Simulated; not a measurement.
# Bands, cutoff and cost in G0W0 for WO3 (P6/mmm), part 2 of 2

How do accuracy and time trade against each other in G0W0 on WO3 (P6/mmm)?

G0W0 on LDA, plane waves, PAW. Known limits of the many-body steps: not at the basis limit; no spin-orbit coupling; coarse k mesh.

So far. Step 4 (986 empty bands, screening to 180 eV): Against the run with 3×3×4 mesh, 458 empty bands, screening to 108 eV, the gap moves by +0.05 eV. Step 5 (Changing the frequency model: 3×3×4 mesh, 986 empty …): Against the run with 3×3×4 mesh, 986 empty bands, screening to 180 eV, the gap moves by −0.07 eV.

## Step 6: Changing the files and raising the bands: 3×3×4 mesh, 1461 empty bands, screening to 234 eV, hard PAW files

Other atomic data (hard PAW) test the pseudisation: the cutoff goes from 420 to 930 eV and the valence electrons from 96 to 138, which opens shells that were frozen. Bands and screening cutoff change too, so the step is no clean test of the files.

Input file input.yaml:

```yaml
crystal:
  lattice:
    - [7.298, 0.0, 0.0]
    - [-3.649, 6.3202533968, 0.0]
    - [0.0, 0.0, 3.899]
  atoms:
    - { symbol: W, position: [0.5, 0.0, 0.0] }
    - { symbol: W, position: [0.5, 0.5, 0.0] }
    - { symbol: W, position: [0.0, 0.5, 0.0] }
    - { symbol: O, position: [0.5, 0.0, 0.5] }
    - { symbol: O, position: [0.5, 0.5, 0.5] }
    - { symbol: O, position: [0.0, 0.5, 0.5] }
    - { symbol: O, position: [0.212, 0.424, 0.0] }
    - { symbol: O, position: [0.788, 0.212, 0.0] }
    - { symbol: O, position: [0.576, 0.788, 0.0] }
    - { symbol: O, position: [0.788, 0.576, 0.0] }
    - { symbol: O, position: [0.212, 0.788, 0.0] }
    - { symbol: O, position: [0.424, 0.212, 0.0] }
kpoints:
  mp_grid: { grid: [3, 3, 4] }
hamiltonian:
  xc: lda
  pseudopotentials: { kind: paw, source: dft }
scf:
  occupations: { method: fixed }
gw:
  n_empty_bands: 1461
  ecut_chi: 234.0
  qp_bands: [v4, c4]
  qp_kpoints: band_edges
  screening: { model: contour_deformation }
```

On the command line:

```console
> dft run input.yaml --threads 3 --pin off --max-ram 92160MiB --backend cuda --events-out ev --progress --plain --runs-dir out --devices 1 --max-vram 13GiB
```

Numbers of over 12 decimals in the logs are rounded to 6 here.

Output:

```text
GPUs: using 1 of 1 available (devices: 1).
[...]
GPU FFT provider: cuFFT
GPU libraries: cuBLAS 13.8.2, cuFFT 12.4.0, cuSOLVER 12.3.4
Crystal: 12 atoms, lattice volume = 179.842 Å³
Basis set: ecut = 930 eV, 11599 PW (Γ)
Bands: 83, of which v1, the nominal top of the filled ones, is band 69 counted from 1 (68 counted from 0)
Symmetry: 24 space group operations
[...]
k-points: 9 of 36
[...]
0    73      8.3437   -17.3948    -4.4579   -22.4225  0.7214     8.9237     8.9134  root
[...]
8    70      8.4247   -16.4370    -4.6497   -21.6385  0.7234     8.9864     8.9765  root
     8    71      9.9336   -16.9375    -5.3581   -22.8226  0.6763    10.4731    10.4606  root
     8    72      9.9336   -16.9375    -5.3581   -22.8226  0.6763    10.4731    10.4606  root
     8    73      9.9519   -16.9486    -5.5231   -23.0398  0.6832    10.5348    10.5201  root
[key lines of the parts left out:]
SCF converged after 11 iterations
Free energy (F): -57874.915663 eV
Fermi energy:    5.970654 eV
```

Run time: 2.2 min. Hardware: 1 × NVIDIA H100 80GB HBM3 (shared by 6 runs) with 3 threads of AMD EPYC 7R13 (Zen 3), shared host; peak memory 7.4 GiB; 3.7 min of CPU time.

Numbers from this step:

```
bands summed                                 : 1530
RPA ε∞ on this mesh (eigenvalues)            : 8.539, 8.539, 15.77
plane waves in the screening matrix          : 1443
G0W0 gap on the mesh                         : 1.329 eV
k of the valence top                         : 0, 0, -0.5
k of the conduction bottom                   : 0, 0, 0
starting gap on the mesh                     : 0.4946 eV
least direct G0W0 gap on the computed points : 2.227 eV
```

Against the run with 3×3×4 mesh, 986 empty bands, screening to 180 eV, the gap moves by +0.06 eV.

## Step 7: Convergence and cost

Times are wall times on 1 × NVIDIA H100 80GB HBM3 (shared by 6 runs) with 3 threads of AMD EPYC 7R13 (Zen 3), shared host, good to a factor of about two.

```
 mesh        files            frequency  bands summed  cutoff (eV)  start (eV)  G0W0 (eV)     time  host memory (GiB)
3×3×4  default PAW  contour deformation           210           54       0.489      1.328     18 s                1.2
3×3×4  default PAW  contour deformation           506          108       0.489      1.219     25 s                1.7
3×3×4  default PAW  contour deformation          1034          180       0.489      1.274     72 s                3.2
3×3×4  default PAW         plasmon pole          1034          180       0.489      1.205     57 s                5.1
3×3×4     hard PAW  contour deformation          1530          234       0.495      1.329  2.2 min                7.4
```

How the two edges are built up, in eV (the quasiparticle level is the starting level plus Σx plus Σc less Vxc):

```
       run               edge  start      Σx     Σc     Vxc     Z    QP
 210 bands        valence top   4.63  -26.18   5.04  -21.45  0.68  4.95
 210 bands  conduction bottom   5.12  -15.49  -3.83  -20.47  0.76  6.27
 506 bands        valence top   4.63  -26.18   4.81  -21.45  0.67  4.71
 506 bands  conduction bottom   5.12  -15.49  -4.17  -20.47  0.75  5.93
1034 bands        valence top   4.63  -26.18   4.58  -21.45  0.67  4.49
1034 bands  conduction bottom   5.12  -15.49  -4.34  -20.47  0.75  5.76
```

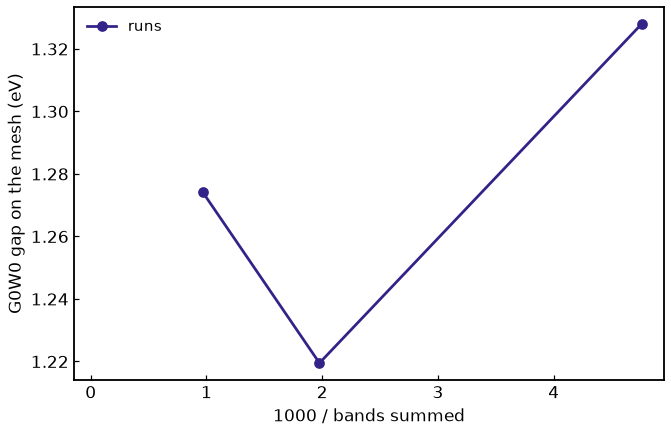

The gap against one over the number of bands.

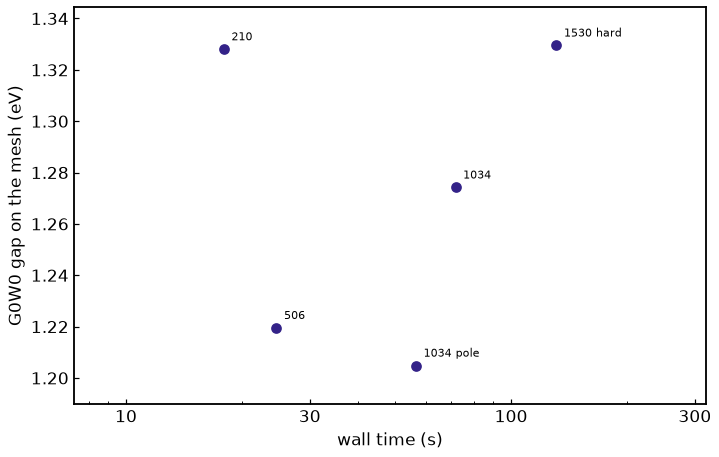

Result against wall time.

## Step 8: What came out

| Quantity | Value |
| --- | --- |
| 210 bands, 54 eV | 1.328 eV |
| 506 bands, 108 eV | 1.219 eV |
| 1034 bands, 180 eV | 1.274 eV |
| mesh and start | 3×3×4, LDA |

**Reading.** From 210 to 1034 bands the gap moves by −0.05 eV while the time grows 4.0-fold. Σc changes by −0.46 eV at the valence top and −0.51 eV at the conduction bottom, so the levels themselves move more than the gap between them. The gap turns back along the series, so no limit is drawn from it. The plasmon-pole model gives −0.07 eV against contour deformation, 9 % of the correction (the least direct gap moves by −0.03 eV). With hard PAW files and 1530 bands the gap is 1.33 eV. The 3×3×4 mesh is coarse for this cell (its supercell is 16 Å along the shortest edge). The RPA ε∞ on it, from the LDA start, is 8.56 and 15.86; such meshes misread the long-range screening, most where the gap is narrow. The many-body steps are scalar-relativistic: spin-orbit coupling is not in them.

[Paths, hosts, dates, memory and timing lines, banners, echoed tables and standing remarks are left out of the program output.]

[Logs are printed without paths, hosts, clocks, repeated set-up lines and the standing remarks that a program may print on its own settings, such as how far it seeks lower states.]

[Runs of the session that timed out or met a known fault of the program may be left out.]

[Cells called generated may have been cut or substituted from an entry of the Crystallography Open Database or the Materials Project.]

[Hosts, paths, dates, database ids (printed as entryN), source tags and the programs' standing remarks are cut or masked in the printed files.]
